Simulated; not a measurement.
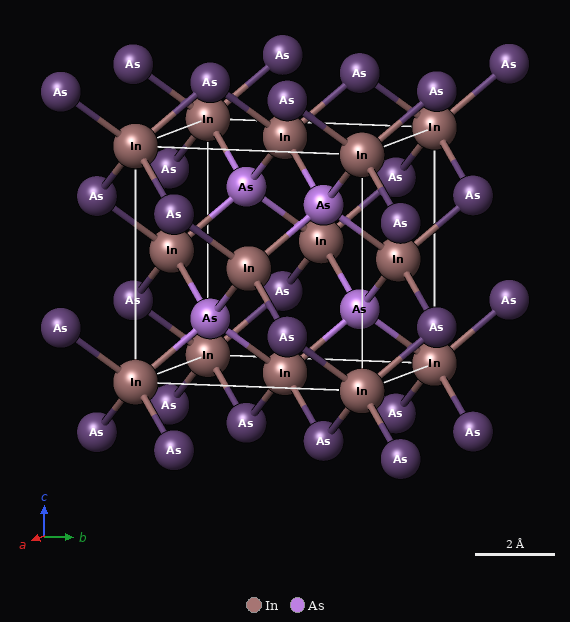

Figure 1. The input geometry (ball-and-stick view of the cell 4 times as large as that of the calculation, set on its symmetry axes, seen slightly off an axis; neighbours outside the cell are drawn fainter). Near neighbours in the crystal (not all of them lie inside the picture): In has 4 As at 2.61 Å; As has 4 In at 2.61 Å.

## Field-gradient calculation, with input and output: InAs

InAs (2 atoms in the cell), computed with DFT, revPBE, plane waves, PAW, no spin polarisation.

The input
```yaml
crystal:
  lattice:
    - [0.0, 3.018, 3.018]
    - [3.018, 0.0, 3.018]
    - [3.018, 3.018, 0.0]
  atoms:
    - { symbol: In, position: [0.0, 0.0, 0.0] }
    - { symbol: As, position: [0.25, 0.25, 0.25] }
kpoints:
  mp_grid: { grid: [8, 8, 8] }
scf:
  occupations: { method: fermi_dirac, width: 0.05 }
  mixing: { algorithm: anderson, beta: 0.7, ndim: 2 }
hamiltonian:
  xc: revpbe
  pseudopotentials: { kind: paw }
output:
  forces: true
  stress: true
  populations: true
  efg:
    quadrupole_moments_barn: { In: 0.772, As: 0.311 }
    contact_densities: true
  write_density: true
  write_potential: true
  elf: true
  volumetric_format: npy
```

Run as:
```bash
dft run input.yaml --threads 1 --pin off --max-ram 3072MiB --backend cpu --events-out ev --progress --plain --runs-dir out
```

What the program printed
```
In: output.efg is read without spin–orbit coupling, which moves field gradients at and beside such atoms by some per cent and up to a factor of two; PAW files take it under magnetization.noncollinear and magnetization.spin_orbit
Engine: dft, x86_64-unknown-linux-gnu
Pseudopotentials: kind: paw
Pseudopotential: In, paw, valence charge 13, recommended cutoff 420 eV (normal), In.paw
Pseudopotential: As, paw, valence charge 15, recommended cutoff 420 eV (normal), As.paw
Functional definition: revPBE
  parameter kappa = 1.245
  parameter beta = 0.06672455060314922
  exchange = pbe_x(kappa = kappa, mu = beta*pi^2/3)
  correlation = pbe_c(beta = beta)
Crystal: 2 atoms, lattice volume = 54.978 Å³
Basis set: ecut = 420 eV, 1067 PW (Γ), exchange–correlation on 60×60×60 points (8 copies of the dense FFT grid, shifted against one another)
Bands: 18, of which v1, the nominal top of the filled ones, is band 14 counted from 1 (13 counted from 0)
Symmetry: 24 space group operations
Space group: F-43m (ITA 216), of the structure as read, at distance tolerance 3.8e-5 Å
k-points: 29 of 512 (time reversal used)
Non-local potential: In, projectors of the file, l = 0: 2, l = 1: 2, l = 2: 2, l = 3: 2
Non-local potential: As, projectors of the file, l = 0: 2, l = 1: 2, l = 2: 3, l = 3: 1
PAW form: soft (Blöchl's): semilocal exchange-correlation on the pseudo side does not see the compensation charge
PAW frozen core: In, regenerated for the run's functional, and the local potential with it (the file was generated under x = pbe(κ = 0.804, μ = 0.2195149727645171), c = pbe(β = 0.06672455060314922))
PAW frozen core: As, regenerated for the run's functional, and the local potential with it (the file was generated under x = pbe(κ = 0.804, μ = 0.2195149727645171), c = pbe(β = 0.06672455060314922))
PAW one-centre angular grid: In, 590 points (default); XC on 64 Gauss nodes
PAW one-centre angular grid: As, 590 points (default); XC on 64 Gauss nodes
Initial density: superposition of atomic densities (neutral atoms: chi_scale 0, normalization atom), corrected by the library's trained network
Initial wavefunctions: pseudopotential atomic-orbital guess
Functional: x = revpbe(κ = 1.245, μ = 0.2195149727645171), c = pbe(β = 0.06672455060314922)
SCF iter   1: F=—  HF=-10464.582529 eV  |F-HF|=—  |Δ(HF+E_count)|=         —  Δρ=2.77e-3  dr2=5.43e-3  ethr=1.77e-3  ⟨swp⟩=6.0  Hψ=2561  notcnv=0
preconditioner: auto → Resta (q_TF=auto, 2.438 Å⁻¹)  ε∞=3.0  [insulator: Δε(μ)=1.017 eV  Ē_g=14.852 eV  σ=0.050 eV  W_gap=0.73  n_scr=14 (ndim 2)  ℏωp=21.2 eV  f_vac=0.106  D(μ)=0.06/eV (n_scr^D=0)  ε∞_Penn≈3.0]
SCF iter   2: F=—  HF=-10464.579882 eV  |F-HF|=—  |Δ(HF+E_count)|=   2.65e-3  Δρ=9.09e-4  dr2=4.52e-4  ethr=1.94e-5  ⟨swp⟩=2.0  Hψ=1106  notcnv=0  κ⁻¹=1.0e0(r=1)
SCF iter   3: F=—  HF=-10464.579729 eV  |F-HF|=—  |Δ(HF+E_count)|=   1.53e-4  Δρ=2.33e-4  dr2=5.29e-5  ethr=1.61e-6  ⟨swp⟩=2.0  Hψ=728  notcnv=0  κ⁻¹=1.0e0(r=1)
SCF iter   4: F=—  HF=-10464.579742 eV  |F-HF|=—  |Δ(HF+E_count)|=   1.26e-5  Δρ=1.04e-4  dr2=1.18e-5  ethr=1.89e-7  ⟨swp⟩=2.0  Hψ=610  notcnv=0  κ⁻¹=1.0e0(r=1)
SCF iter   5: F=—  HF=-10464.579752 eV  |F-HF|=—  |Δ(HF+E_count)|=   1.01e-5  Δρ=2.95e-5  dr2=7.54e-7  ethr=4.20e-8  ⟨swp⟩=2.0  Hψ=639  notcnv=0  κ⁻¹=1.0e0(r=1)
SCF iter   6: F=—  HF=-10464.579754 eV  |F-HF|=—  |Δ(HF+E_count)|=   1.89e-6  Δρ=1.38e-5  dr2=1.14e-7  ethr=3.57e-10  ⟨swp⟩=10.7  Hψ=3987  notcnv=0  κ⁻¹=1.0e0(r=1)
SCF iter   7: F=-10464.579755 eV  HF=-10464.579755 eV  |F-HF|=3.97e-8  |Δ(HF+E_count)|=   4.21e-7  Δρ=5.31e-6  dr2=1.36e-8  ethr=3.57e-10  ⟨swp⟩=9.8  Hψ=3418  notcnv=0
SCF 1 converged in 7 iterations: F = -10464.579755 eV  dr2 = 1.36e-8
  Residual-converged pass: ⟨swp⟩=1.0  Hψ=638  notcnv=0  max |occ|·‖R‖ = 7.0e-9 eV (tolerance 1.0e-8 eV)  dr2=1.36e-8  dr2_onsite=8.17e-10  max |Δocc| = 1.7e-10
  greatest PAW one-centre occupation: 0.999 electrons in one spin orbital (limit 2), on the As atom at site 1 (counted from 0), in its partial waves of l = 2
```

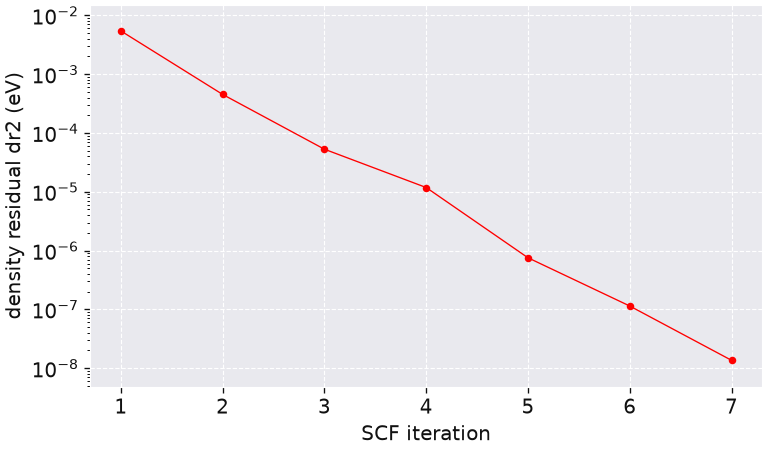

Figure 2. Convergence of the self-consistent field: density residual dr2 against the SCF iteration. The residual falls at every step.

```
SCF converged after 7 iterations
Stability not checked: this state was not tested for a lower state beside it, because the mixer in use, unlike msr1, does not test its closes by its own steps (another_mixer; see scf.mixing.algorithm and scf.lower_state_search)
Free energy (F): -10464.579755 eV
Harris-Foulkes:  -10464.579755 eV  (|F-HF|=3.97e-8)
Internal energy: -10464.579188 eV  (E = F + TS)
E sigma→0 (E₀):  -10464.579471 eV
Entropy (-TS):   -0.000566 eV (-0.283 meV/atom)
Fermi energy:    8.055690 eV
--- Per-component energies (eV) ---
  E_band       = -307.286987
  E_kinetic    = 347.242276
  E_local      = -3267.013197  (includes V_loc(G=0)·N_el)
  E_nonlocal   = -304.470290
  E_hartree    = 1583.268356
  E_xc         = -295.126292
  E_vxc        = -178.521954  (∫ρ·V_xc dr)
  E_paw        = -6000.560665  (= ΣΔE_a)
  E_vpaw       = -71.058747  (= ΣTr[D̂ρ^β])
  E_aug_tail   = 0.000035  (compensation charges beyond the density's cutoff)
  E_ewald      = -2527.799418
  E_core_change = -0.119993  (= ΣΔE_core)
  E_smearing   = -0.000566  (= −TS)
  E_closure    = -0.000000  (closes the sum)
  Σ components = -10464.579755   (vs F -10464.579755, Δ=0.00e0)
--- Forces (eV/Å), atoms counted from 1 ---
  atom   1  In     0.00000000    -0.00000000    -0.00000000
  atom   2  As    -0.00000000     0.00000000     0.00000000
  max |Σ_I F_I| component: 2.17e-16 eV/Å
--- Stress (GPa, compression-positive) ---
        5.556120      -0.000000      -0.000000
        0.000000       5.556120       0.000000
       -0.000000       0.000000       5.556120
  P = ⅓ Tr σ = 5.5561 GPa (55.561 kbar)
--- PAW observables at the nuclei: V_zz in 10²¹ V/m², potentials from the cell's mean, atoms counted from 1 ---
  atom   1  In V_zz =    +0.000000   η = 0.0000   by run symmetry: forbidden   C_q = +0.0000 MHz
            electrostatic potential = -7937.061304 V   contact ρ = 1133520.240281 e/Å³
  atom   2  As V_zz =    +0.000000   η = 0.0000   by run symmetry: forbidden   C_q = +0.0000 MHz
            electrostatic potential = -4515.190950 V   contact ρ = 235597.612640 e/Å³
--- Band table (eV; the first three rows and the last of 29) ---
  k-point 0: bands = ["-26.9380", "-26.9380", "-26.9380", "-26.9299", "-26.9299", "-6.4139", "-6.4139", "-6.4139", "-6.2867", "-6.2867", "-3.8650", "7.9268", "8.0032", "8.0032", "8.0032", "11.9552", "11.9552", "11.9552"]
  k-point 1: bands = ["-26.9380", "-26.9379", "-26.9379", "-26.9299", "-26.9299", "-6.4342", "-6.4080", "-6.4080", "-6.2868", "-6.2868", "-3.7024", "6.1624", "7.8111", "7.8111", "9.1812", "12.1298", "12.2362", "12.2362"]
  k-point 2: bands = ["-26.9380", "-26.9379", "-26.9379", "-26.9299", "-26.9299", "-6.4798", "-6.3951", "-6.3951", "-6.2856", "-6.2856", "-3.2571", "4.3344", "7.4318", "7.4318", "9.3338", "12.6717", "12.6717", "13.2582"]
  k-point 28: bands = ["-26.9380", "-26.9379", "-26.9375", "-26.9299", "-26.9296", "-6.5747", "-6.3624", "-6.3386", "-6.3021", "-6.2786", "-1.7864", "2.3235", "5.0559", "5.1398", "12.2714", "12.3676", "13.0857", "14.1791"]
--- Löwdin populations: 2 sites ---
  site symbol       q [e]
     0     In     12.6918
     1     As     15.2699
  spilling = 0.001368 (of n_electrons = 28.000000)
```

File rho_z.tsv
```
# z_ang	rho[e/angstrom^3]
# format = dft-planar-average/11
# lattice	0.000000000	3.018000000	3.018000000
# lattice	3.018000000	0.000000000	3.018000000
# lattice	3.018000000	3.018000000	0.000000000
# sites	2
# site	49	0.000000000	0.000000000	0.000000000
# site	33	1.509000000	1.509000000	1.509000000
0.000000	8.510337e-1
0.142270	8.530990e-1
0.284540	8.182078e-1
0.426810	7.936555e-1
0.569080	8.309879e-1
0.711349	9.506048e-1
0.853619	1.110332e0
0.995889	1.214093e0
1.138159	1.175588e0
1.280429	9.878951e-1
1.422699	7.267513e-1
1.564969	4.858455e-1
1.707239	3.156343e-1
1.849508	2.153412e-1
1.991778	1.608115e-1
2.134048	1.296404e-1
2.276318	1.092662e-1
2.418588	9.493893e-2
2.560858	8.557115e-2
2.703128	8.103007e-2
2.845398	8.173412e-2
2.987668	8.898752e-2
3.129937	1.056446e-1
3.272207	1.375535e-1
3.414477	1.932286e-1
3.556747	2.798238e-1
3.699017	3.976982e-1
3.841287	5.369266e-1
3.983557	6.769524e-1
4.125827	7.900060e-1
```

File v_z.tsv
```
# z_ang	v_es[eV]	v_tot[eV]
# format = dft-planar-average/11
# xc	revpbe
# density_cutoff_ev	1680
# datasets	In=:simpson_from_first_knot:soft:shift=277973	As=:simpson_from_first_knot:soft:shift=480056
# lattice	0.000000000	3.018000000	3.018000000
# lattice	3.018000000	0.000000000	3.018000000
# lattice	3.018000000	3.018000000	0.000000000
# sites	2
# site	49	0.000000000	0.000000000	0.000000000
# site	33	1.509000000	1.509000000	1.509000000
0.000000	4.597095e-1	-1.113445e1
0.142270	-1.663740e-1	-1.202580e1
0.284540	-3.919614e-1	-1.237252e1
0.426810	-6.069732e-2	-1.203769e1
0.569080	8.126758e-1	-1.103242e1
0.711349	2.068987e0	-9.511485e0
0.853619	3.477457e0	-7.739188e0
0.995889	4.791382e0	-6.020034e0
1.138159	5.795154e0	-4.613104e0
1.280429	6.383477e0	-3.609197e0
1.422699	6.665065e0	-2.868828e0
1.564969	6.866612e0	-2.165735e0
1.707239	7.172385e0	-1.325835e0
1.849508	7.709040e0	-2.562575e-1
1.991778	8.484711e0	1.017587e0
2.134048	9.349494e0	2.339114e0
2.276318	1.006161e1	3.438355e0
2.418588	1.046471e1	4.139163e0
2.560858	1.058642e1	4.460160e0
2.703128	1.049774e1	4.444487e0
2.845398	1.020989e1	4.144078e0
2.987668	9.710015e0	3.575580e0
3.129937	8.922643e0	2.546995e0
3.272207	7.833742e0	9.533193e-1
3.414477	6.564381e0	-1.030362e0
3.556747	5.263309e0	-3.152356e0
3.699017	4.044314e0	-5.196148e0
3.841287	2.973459e0	-7.022052e0
3.983557	2.067752e0	-8.581778e0
4.125827	1.248681e0	-9.937127e0
```

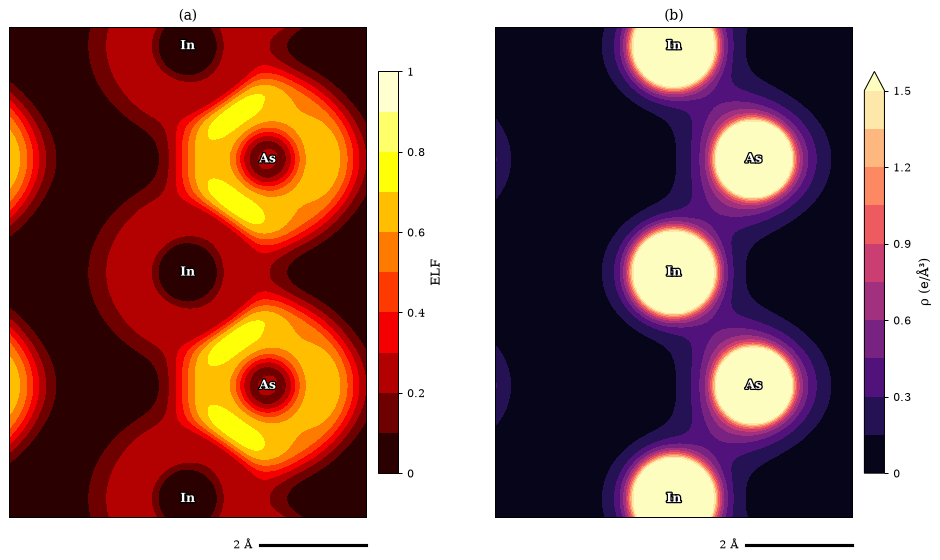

Figure 3. (a) electron localisation function; (b) valence pseudo-density on the (110) plane of the conventional cell. The plane passes through In and As nuclei. In–As (2.61 Å): the density is about 0.42 e/Å³ at the midpoint; the ELF peaks at about 0.75 between the atoms, which marks a covalent bond. Away from the nuclei the density in this plane falls to 0.01 e/Å³ at its lowest. In a PAW calculation such maps are meaningful between the atoms, not at the nuclei.

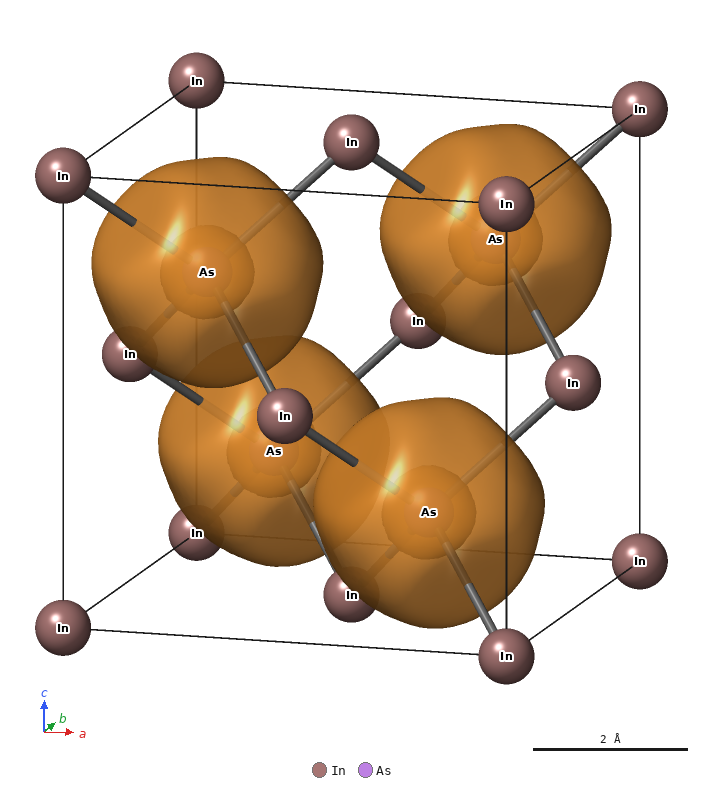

Figure 4. Isosurface of the ELF at 0.5 (orange), seen slightly off an axis. Core shells and regions of very low density are left out. Sticks mark near contacts. The outline is the cell set on symmetry axes. Along the contacts the grid gives the following. In–As (2.61 Å): the ELF peaks at about 0.75 between the atoms (a shared electron pair).

Key numbers

| quantity | value |
| --- | --- |
| outcome | converged |
| space group (tolerance 0.01 Å) | F-43m (216) |
| electrons treated | 28 |
| free energy | −10464.5798 eV |
| Fermi energy | 8.056 eV |
| pressure | 5.56 GPa |
| field gradient V_zz (10²¹ V/m²) | zero at all sites |
| largest force (length of the vector) | under 0.001 eV/Å |
| hardware | 1 thread of Intel Xeon @ 2.50GHz (Skylake/Cascade Lake), 96 GiB of memory available, shared host |
| wall time | 6.4 s |
| peak memory | 0.47 GiB |

Notes

Settings chosen away from the usual ones: scf.mixing.algorithm = "anderson", scf.mixing.beta = 0.7, scf.mixing.ndim = 2, hamiltonian.xc = "revpbe". Warnings of the run: the field gradients leave out spin–orbit coupling. The cell is under a pressure of 5.6 GPa at this level, so it is not at its equilibrium volume.
